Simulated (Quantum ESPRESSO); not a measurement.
## HfS2 (P-3m1): potentials for phonons

Wanted: the same phonon run on HfS2 (P-3m1) at several levels.

Main program and level: Quantum ESPRESSO 7.5; DFT LDA, scalar-relativistic, plane waves, PseudoDojo norm-conserving pseudopotentials.

**Measured values to reproduce.**

For HfS2, 1T layered (bulk crystal), “Stress-Tuned Optical Transitions in Layered 1T-MX2 (M=Hf, Zr, Sn; X=S, Se) Crystals” (2022, pmc:9565717) quotes earlier work: lattice constant a (a, quoted experimental value) 3.63 Å [Literature value; measurement temperature not stated.]; lattice constant c (c, quoted experimental value) 5.86 Å [Literature value; measurement temperature not stated.].

“Stress-Tuned Optical Transitions in Layered 1T-MX2 (M= Hf, Zr, Sn; X= S, Se) Crystals” (2022, arxiv:2210.12074) quotes from earlier work for HfS2, 1T octahedral layered (bulk crystal): band gap (fundamental indirect gap, quoted from earlier experiment) 1.96 eV [Literature value; other experiments cited in the same table give 1.80 and 1.87 eV.].

“The effect of temperature and excitation energy on Raman scattering in bulk HfS2” (2022, arxiv:2212.05924) reports for HfS2, 1T, by Raman scattering, 1.96 eV excitation (CVT-grown single crystal with iodine transport agent, 300 K): Raman mode (Eg (in-plane) at Gamma) 260.8 cm⁻¹; Raman mode (A1g (out-of-plane) at Gamma) 337.4 cm⁻¹.

This is a report of a sequence of runs, with most program output left out.

## Step 1: The starting structure

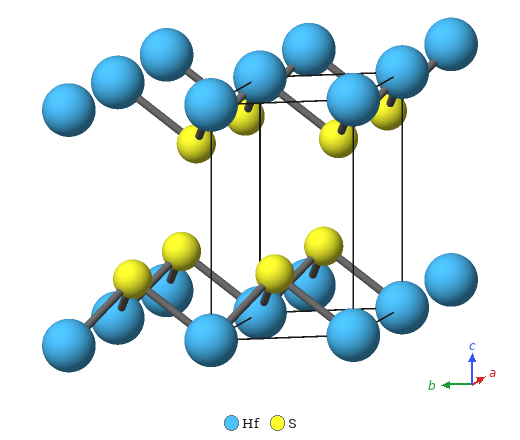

The cell as given, from a free direction (hafnium blue, sulfur yellow). 2×2×1 cells are drawn. Bonds to atoms that aren't drawn are left out. Some periodic images of atoms are drawn too.

Structure file:

```cif
data_structure
_symmetry_space_group_name_H-M 'P-3m1'
_symmetry_Int_Tables_number 164
_cell_length_a 3.6397
_cell_length_b 3.6397
_cell_length_c 6.0556
_cell_angle_alpha 90.000
_cell_angle_beta 90.000
_cell_angle_gamma 120.000
_cell_volume 69.47
loop_
_atom_site_label
_atom_site_type_symbol
_atom_site_symmetry_multiplicity
_atom_site_Wyckoff_symbol
_atom_site_fract_x
_atom_site_fract_y
_atom_site_fract_z
_atom_site_occupancy
Hf1 Hf 1 a 0.00000 0.00000 0.00000 1
S1 S 2 d 0.66667 0.33333 0.76395 1
```

## Step 2: A first look

A cheap run with smearing and empty bands tells whether the crystal has a gap, which decides between fixed occupations and smearing later on.

probe.in reads:

```
 &control
    calculation='scf',
    prefix='x',
    outdir='./tmp',
    pseudo_dir='./pseudo',
    tprnfor=.true.,
    tstress=.true.,
    verbosity='high',
 /
 &system
    ibrav=4,
    celldm(1)=6.87796849,
    celldm(3)=1.66376956,
    nat=3,
    ntyp=2,
    ecutwfc=58.0,
    occupations='smearing',
    smearing='gaussian',
    degauss=0.01,
 /
 &electrons
    conv_thr=1.0d-07,
    mixing_beta=0.7,
    electron_maxstep=100,
 /
ATOMIC_SPECIES
 Hf    178.4900  Hf.upf
 S      32.0600  S.upf
ATOMIC_POSITIONS crystal
 Hf     0.000000000   0.000000000   0.000000000
 S      0.666666670   0.333333330   0.763952050
 S      0.333333330   0.666666670   0.236047950
K_POINTS automatic
 6 6 4 0 0 0
```

The run is started by

```bash
$ OMP_NUM_THREADS=1 mpirun -n 4 pw.x -nk 4 -in probe.in > probe.out
```

It took 5.2 s on 4 MPI ranks of Arm Neoverse V2, shared host; 20 s of CPU time.

This step gave:

```
volume per atom   : 23.16 Å³
pressure          : -4.536 GPa
gap on the k-mesh : 1.072 eV
```

A gap of 1.1 eV opens on this mesh, so the crystal is taken as an insulator; the start stands at -4.5 GPa.

## Step 3: Relaxing the cell and atoms

The relaxation runs at a cutoff a fifth above that of the response, since stress converges more slowly with the basis than frequencies do. Forces and stress are brought to rest with tight thresholds.

relax.in reads:

```
 &control
    calculation='vc-relax',
    prefix='x',
    outdir='./tmp',
    pseudo_dir='./pseudo',
    tprnfor=.true.,
    tstress=.true.,
    forc_conv_thr=2.0d-05,
    etot_conv_thr=1.0d-07,
    nstep=40,
 /
 &system
    ibrav=4,
    celldm(1)=6.87796849,
    celldm(3)=1.66376956,
    nat=3,
    ntyp=2,
    ecutwfc=70,
    occupations='fixed',
    nbnd=14,
 /
 &electrons
    conv_thr=1.0d-11,
    mixing_beta=0.7,
    electron_maxstep=100,
 /
 &ions
 /
 &cell
    press_conv_thr=0.2,
 /
ATOMIC_SPECIES
 Hf    178.4900  Hf.upf
 S      32.0600  S.upf
ATOMIC_POSITIONS crystal
 Hf     0.000000000   0.000000000   0.000000000
 S      0.666666670   0.333333330   0.763952050
 S      0.333333330   0.666666670   0.236047950
K_POINTS automatic
 9 9 6 0 0 0
```

The run is started by

```bash
$ OMP_NUM_THREADS=1 mpirun -n 4 pw.x -nk 4 -in relax.in > relax.out
```

It took 4.4 min on 4 MPI ranks; 17 min of CPU time.

Step by step:

| step | energy less that of the first step (eV) | largest force (eV/Å) | volume (Å³) |
| --- | --- | --- | --- |
| 1 | 0.0000 | 0.3014 | 69.47 |
| 2 | -0.0372 | 0.0442 | 67.85 |
| 3 | -0.0483 | 0.2713 | 66.51 |
| 4 | -0.0518 | 0.2588 | 66.14 |
| 5 | -0.0557 | 0.2027 | 65.80 |
| 6 | -0.0594 | 0.1118 | 65.35 |
| 7 | -0.0617 | 0.0175 | 64.82 |
| 8 | -0.0637 | 0.0281 | 64.41 |
| 9 | -0.0669 | 0.0672 | 63.82 |
| 10 | -0.0714 | 0.0961 | 63.04 |
| 11 | -0.0762 | 0.1090 | 62.00 |
| 12 | -0.0782 | 0.0804 | 61.54 |
| 13 | -0.0789 | 0.0372 | 61.80 |
| 14 | -0.0790 | 0.0031 | 61.92 |
| 15 | -0.0790 | 0.0003 | 61.92 |
| 16 | -0.0789 | 0.0003 | 61.92 |

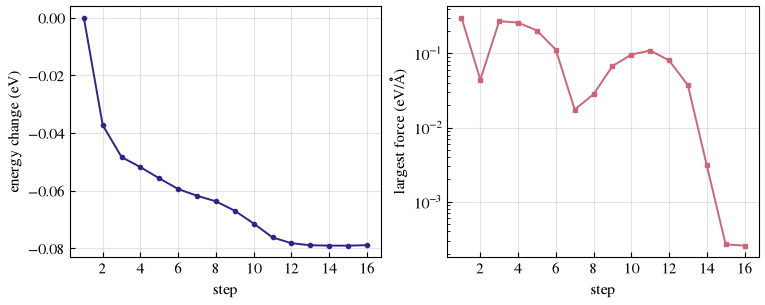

Energy and largest force along the relaxation.

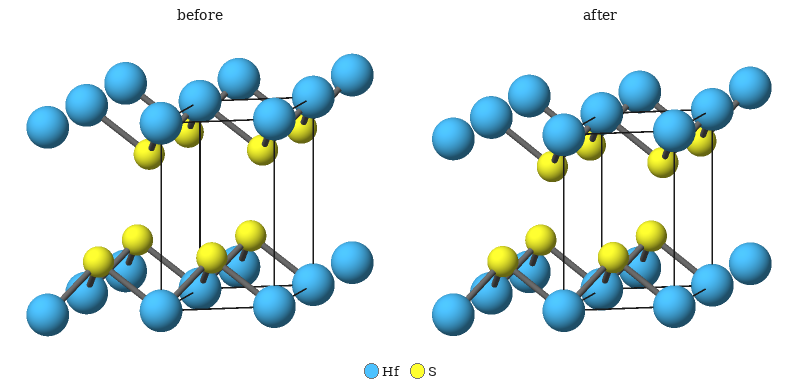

Before and after, at one scale. Bonds to atoms that aren't drawn are left out.

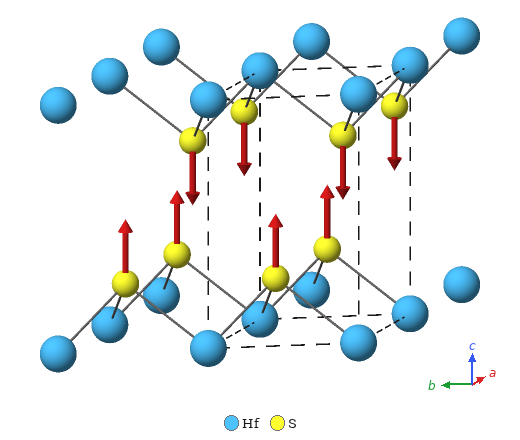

Displacements in the relaxation, exaggerated, measured against the changing cell; the longest in the cell stands for 0.10 Å. Bonds to atoms that aren't drawn are left out. 2×2×1 cells are drawn. Some periodic images of atoms are drawn too.

| conventional cell, symmetrised | before | after | change |
| --- | --- | --- | --- |
| a (Å) | 3.640 | 3.549 | -2.5 % |
| b (Å) | 3.640 | 3.549 | -2.5 % |
| c (Å) | 6.056 | 5.675 | -6.3 % |
| volume (Å³/atom) | 23.16 | 20.64 | -10.9 % |

The atoms that moved most (Å, as changes of fractional coordinates times the final cell):

| atom | dx | dy | dz | length |
| --- | --- | --- | --- | --- |
| S2 | 0.000 | 0.000 | -0.102 | 0.102 |
| S3 | 0.000 | 0.000 | 0.102 | 0.102 |

Final coordinates:

```
CELL_PARAMETERS angstrom
3.54941 0.00000 0.00000
-1.77470 3.07388 0.00000
0.00000 0.00000 5.67514
ATOMIC_POSITIONS crystal
Hf 0.00000 0.00000 0.00000
S 0.66667 0.33333 0.74598
S 0.33333 0.66667 0.25402
```

The last row of the table of steps is pw.x's closing run on a basis chosen anew for the final cell, so its energy can jump.

Numbers from this step:

* volume per atom: 20.64 Å³
* pressure: -0.005333 GPa
* gap on the k-mesh: 0.6542 eV

The volume changes by -10.9 % from the cell with which this run began.

## Step 4: Ground state

The response is built on this ground state, so it is converged far tighter than an energy would need. With a gap, occupations are fixed, which also allows the response to an electric field.

scf.in reads:

```
 &control
    calculation='scf',
    prefix='x',
    outdir='./tmp',
    pseudo_dir='./pseudo',
    tprnfor=.true.,
    tstress=.true.,
 /
 &system
    ibrav=4,
    celldm(1)=6.7074101,
    celldm(3)=1.59889783,
    nat=3,
    ntyp=2,
    ecutwfc=58.0,
    occupations='fixed',
    nbnd=14,
 /
 &electrons
    conv_thr=1.0d-12,
    mixing_beta=0.7,
    electron_maxstep=100,
 /
ATOMIC_SPECIES
 Hf    178.4900  Hf.upf
 S      32.0600  S.upf
ATOMIC_POSITIONS crystal
 Hf     0.000000000   0.000000000   0.000000000
 S      0.666666667   0.333333333   0.745975690
 S      0.333333333   0.666666667   0.254024310
K_POINTS automatic
 9 9 6 0 0 0
```

The run is started by

```bash
$ OMP_NUM_THREADS=1 mpirun -n 4 pw.x -nk 4 -in scf.in > scf.out
```

Wall time 19 s (4 MPI ranks).

Numbers from this step:

```yaml
pressure: -0.007667 GPa
gap_on_the_k_mesh: 0.6541 eV
```

The cell stands at -0.0077 GPa, close enough for phonons.

## Step 5: Linear response at Γ

At q = 0 one unit cell holds all displacements; symmetry groups them into irreducible representations that are solved one by one. The response to a field gives ε∞ and the Born charges, which polar modes need.

ph.in reads:

```
phonons
 &inputph
    prefix='x',
    outdir='./tmp',
    fildyn='g.dyn',
    tr2_ph=1.0d-18,
    epsil=.true.,
 /
0.000000000000 0.000000000000 0.000000000000
```

The run is started by

```bash
$ OMP_NUM_THREADS=1 mpirun -n 4 ph.x -nk 4 -in ph.in > ph.out
```

Wall time 7.5 min (4 MPI ranks).

Read from the output:

| Item | Value |
| --- | --- |
| miss of the charge sum rule | 0.09931 e |
| largest acoustic frequency at the zone centre before the sum rule | 0.5 cm⁻¹ |
| highest optical zone-centre mode (no LO-TO term) | 334.8 cm⁻¹ |
| lowest optical zone-centre mode | 154.7 cm⁻¹ |
| mean high-frequency dielectric constant | 10.74 |
| largest Born charge in size (third of the trace) | 5.407 e |

Born charge (rows field, columns displacement), before the sum rule (e), principal values of the symmetric part by kind of site:

| atom | atoms with these values | low | middle | high | mean |
| --- | --- | --- | --- | --- | --- |
| Hf1 | 1 | 2.14 | 7.04 | 7.04 | 5.41 |
| S2 | 2 | -3.57 | -3.57 | -1.07 | -2.74 |

In full for Hf1:

```
7.04 0.00 0.00
0.00 7.04 0.00
0.00 0.00 2.14
```

High-frequency dielectric tensor:

```
12.76  0.00  0.00
 0.00 12.76  0.00
 0.00  0.00  6.71
```

The acoustic modes at Γ come out as far as 0.5 cm⁻¹ from zero, where they should vanish, a small numerical error; the Born charges miss their sum rule by 0.099 e, too much: mesh or cutoff is short for the field response.

## Step 6: Zone-centre analysis

A rigid shift of the crystal must cost nothing, but grids and finite bases break this; the acoustic sum rule is imposed before the matrix is diagonalised again. With Born charges the intensities follow, and the static dielectric tensor.

dynmat.in reads:

```
 &input
    fildyn='g.dyn',
    asr='crystal',
    fileig='dynmat.eig',
    lperm=.true.,
 /
```

The run is started by

```bash
$ dynmat.x -in dynmat.in > dynmat.out
```

It took 0.47 s on 1 thread.

Read from the output:

```yaml
mean_static_dielectric_constant: 34.49
```

Unit eigenvectors of the mass-weighted matrix after the sum rule; no LO-TO term. The modes at Γ (shares of kinetic energy by element, %):

| mode | frequency (cm⁻¹) | symmetry | Hf % | S % |
| --- | --- | --- | --- | --- |
| 1 | 0.0 | acoustic | 74 | 26 |
| 2 | 0.0 | acoustic | 74 | 26 |
| 3 | 0.0 | acoustic | 74 | 26 |
| 4 | 154.7 | Eu | 26 | 74 |
| 5 | 154.7 | Eu | 26 | 74 |
| 6 | 265.0 | Eg | 0 | 100 |
| 7 | 265.0 | Eg | 0 | 100 |
| 8 | 308.7 | A2u | 26 | 74 |
| 9 | 334.8 | A1g | 0 | 100 |

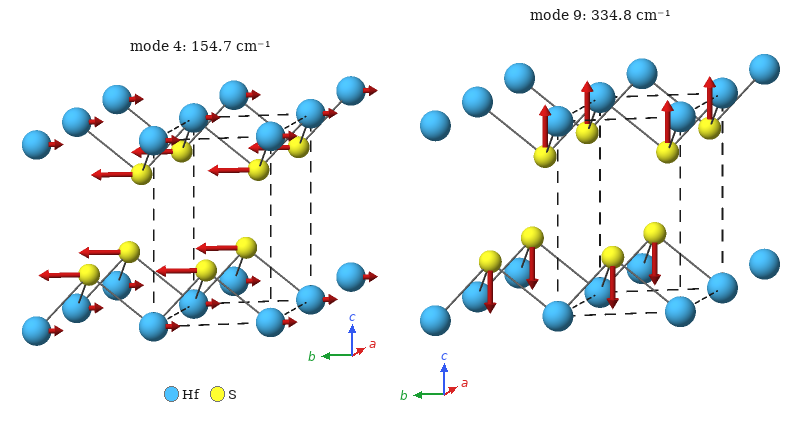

Displacement patterns of modes 4 and 9 at Γ; arrows are exaggerated. Bonds to atoms that aren't drawn are left out. 2×2×1 cells are drawn. Some periodic images of atoms are drawn too.

Degenerate modes summed, no LO-TO term. Infrared lines, with heights relative to the strongest:

| position (cm⁻¹) | lines merged | label | IR intensity, relative |
| --- | --- | --- | --- |
| 155 | 2 | Eu | 100 |
| 265 | 2 | Eg | 0.0 |
| 309 | 1 | A2u | 4.6 |
| 335 | 1 | A1g | 0.0 |

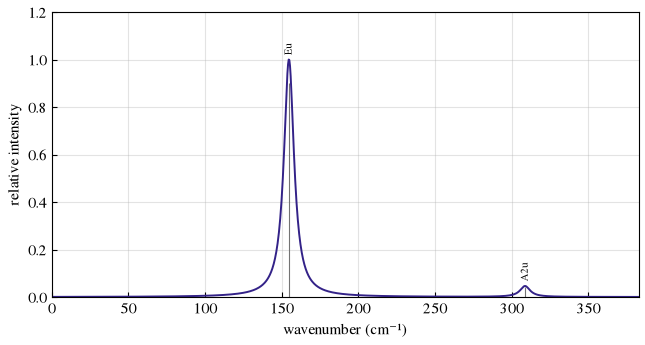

The infrared spectrum, broadened with Lorentzians of width 8 cm⁻¹; bars mark the lines.

Static dielectric tensor (ions relaxed, fixed cell):

```
47.98  0.00  0.00
 0.00 47.98  0.00
 0.00  0.00  7.52
```

The rule moves no optical mode by more than 0.1 cm⁻¹.

## Step 7: The LO-TO splitting (1 0 0)

A longitudinal polar mode sets up a macroscopic field that stiffens it; the term hangs on the direction from which q goes to zero.

dynmat.in reads:

```
 &input
    fildyn='g.dyn',
    asr='crystal',
    fileig='dynmat.eig',
    q(1)=1.0,
    q(2)=0.0,
    q(3)=0.0,
 /
```

The run is started by

```bash
$ dynmat.x -in dynmat.in > dynmat.out
```

Elapsed: 0.46 s, on 1 thread.

Numbers from this step:

```
highest mode moved by the LO-TO term : 300.1 cm⁻¹
```

Zone-centre frequencies as printed; negative means imaginary. Modes:

| mode | frequency (cm⁻¹) |
| --- | --- |
| 1 | 0 |
| 2 | 0 |
| 3 | 0 |
| 4 | 154.7 |
| 5 | 265 |
| 6 | 265 |
| 7 | 300.1 |
| 8 | 308.7 |
| 9 | 334.8 |

The field moves one mode, from 155 to 300 cm⁻¹; the others stay.

## Step 8: The LO-TO splitting (0 0 1)

dynmat.in reads:

```
 &input
    fildyn='g.dyn',
    asr='crystal',
    fileig='dynmat.eig',
    q(1)=0.0,
    q(2)=0.0,
    q(3)=1.0,
 /
```

The run is started by

```bash
$ dynmat.x -in dynmat.in > dynmat.out
```

The job ended after 0.46 s (1 thread).

Numbers from this step:

* highest mode moved by the LO-TO term: 326.8 cm⁻¹

Zone-centre frequencies as printed; negative means imaginary. Modes:

| mode | frequency (cm⁻¹) |
| --- | --- |
| 1 | 0 |
| 2 | 0 |
| 3 | 0 |
| 4 | 154.7 |
| 5 | 154.7 |
| 6 | 265 |
| 7 | 265 |
| 8 | 326.8 |
| 9 | 334.8 |

The field moves one mode, from 309 to 327 cm⁻¹; the others stay.

## Step 9: The LO-TO splitting (1 1 1)

dynmat.in reads:

```
 &input
    fildyn='g.dyn',
    asr='crystal',
    fileig='dynmat.eig',
    q(1)=1.0,
    q(2)=1.0,
    q(3)=1.0,
 /
```

The run is started by

```bash
$ dynmat.x -in dynmat.in > dynmat.out
```

Wall time 0.46 s (1 thread).

Numbers from this step:

```
highest mode moved by the LO-TO term : 320.1 cm⁻¹
```

Zone-centre frequencies as printed; negative means imaginary. Modes:

| mode | frequency (cm⁻¹) |
| --- | --- |
| 1 | 0 |
| 2 | 0 |
| 3 | 0 |
| 4 | 154.7 |
| 5 | 265 |
| 6 | 265 |
| 7 | 267.4 |
| 8 | 320.1 |
| 9 | 334.8 |

The field moves 2 modes; the highest of them now lies at 320 cm⁻¹, where the highest that moved away lay at 309.

## Step 10: Relaxation, LDA, JTH PAW

Each level has its own equilibrium cell, and frequencies belong to that cell.

The potential files change with the level, under the same file names as before.

This step: DFT LDA, scalar-relativistic, plane waves, JTH PAW pseudopotentials (Quantum ESPRESSO 7.5).

relax.in: that of step 3 with these lines changed.

```diff
@@ -13,7 +13,8 @@
     ibrav=4,
-    celldm(1)=6.87796849,
-    celldm(3)=1.66376956,
+    celldm(1)=6.7074101,
+    celldm(3)=1.59889783,
     nat=3,
     ntyp=2,
-    ecutwfc=70,
+    ecutwfc=48,
+    ecutrho=240.0,
     occupations='fixed',
@@ -36,5 +37,5 @@
  Hf     0.000000000   0.000000000   0.000000000
- S      0.666666670   0.333333330   0.763952050
- S      0.333333330   0.666666670   0.236047950
+ S      0.666666667   0.333333333   0.745975690
+ S      0.333333333   0.666666667   0.254024310
 K_POINTS automatic
- 9 9 6 0 0 0
+ 12 12 6 0 0 0
```

The run is started by

```bash
$ OMP_NUM_THREADS=1 mpirun -n 4 pw.x -nk 4 -in relax.in > relax.out
```

It took 2.6 min on 4 MPI ranks.

The steps of the relaxation:

| step | energy less that of the first step (eV) | largest force (eV/Å) | pressure (GPa) | volume (Å³) |
| --- | --- | --- | --- | --- |
| 1 | 0.0000 | 0.0641 | 0.44 | 61.92 |
| 2 | -0.0003 | 0.0180 | 0.10 | 62.06 |
| 3 | -0.0004 | 0.0039 | -0.01 | 62.10 |
| 4 | -0.0004 | 0.0029 | -0.02 | 62.10 |
| 5 | -0.0004 | 0.0026 | -0.02 | 62.09 |
| 6 | -0.0004 | 0.0026 | -0.02 | 62.09 |
| 7 | -0.0004 | 0.0026 | -0.02 | 62.08 |
| 8 | -0.0004 | 0.0025 | -0.02 | 62.06 |
| 9 | -0.0004 | 0.0023 | -0.01 | 62.03 |
| 10 | -0.0004 | 0.0018 | -0.01 | 62.01 |
| 11 | -0.0004 | 0.0014 | 0.00 | 62.00 |
| 12 | -0.0004 | 0.0003 | 0.00 | 61.99 |
| 13 | -0.0004 | 0.0002 | 0.00 | 61.99 |

| conventional cell, symmetrised | before | after | change |
| --- | --- | --- | --- |
| a (Å) | 3.549 | 3.553 | +0.1 % |
| b (Å) | 3.549 | 3.553 | +0.1 % |
| c (Å) | 5.675 | 5.669 | -0.1 % |
| volume (Å³/atom) | 20.64 | 20.66 | +0.1 % |

Final coordinates:

```
CELL_PARAMETERS angstrom
3.55338 0.00000 0.00000
-1.77669 3.07732 0.00000
0.00000 0.00000 5.66916
ATOMIC_POSITIONS crystal
Hf 0.00000 0.00000 0.00000
S 0.66667 0.33333 0.74521
S 0.33333 0.66667 0.25479
```

This step gave:

```
volume per atom   : 20.66 Å³
pressure          : 6.67e-4 GPa
gap on the k-mesh : 0.5959 eV
```

## Step 11: Self-consistent run for the response, LDA, JTH PAW

scf.in reads:

```
 &control
    calculation='scf',
    prefix='x',
    outdir='./tmp',
    pseudo_dir='./pseudo',
    tprnfor=.true.,
    tstress=.true.,
 /
 &system
    ibrav=4,
    celldm(1)=6.71491793,
    celldm(3)=1.59542601,
    nat=3,
    ntyp=2,
    ecutwfc=40.0,
    ecutrho=200.0,
    occupations='fixed',
    nbnd=14,
 /
 &electrons
    conv_thr=1.0d-12,
    mixing_beta=0.7,
    electron_maxstep=100,
 /
ATOMIC_SPECIES
 Hf    178.4900  Hf.upf
 S      32.0600  S.upf
ATOMIC_POSITIONS crystal
 Hf     0.000000000   0.000000000   0.000000000
 S      0.666666667   0.333333333   0.745208164
 S      0.333333333   0.666666667   0.254791836
K_POINTS automatic
 9 9 6 0 0 0
```

The run is started by

```bash
$ OMP_NUM_THREADS=1 mpirun -n 4 pw.x -nk 4 -in scf.in > scf.out
```

The job ended after 9.8 s (4 MPI ranks).

Read from the output:

* pressure: -0.002000 GPa
* gap on the k-mesh: 0.6350 eV

(Part 1 of 2 ends here.)

[Host names and launcher messages were left out of these logs when they were recorded.]

[Logs are printed without paths, hosts, clocks, repeated set-up lines and the standing remarks that a program may print on its own settings, such as how far it seeks lower states.]

[Hosts, paths, dates, database ids (printed as entryN), source tags and the programs' standing remarks are cut or masked in the printed files.]
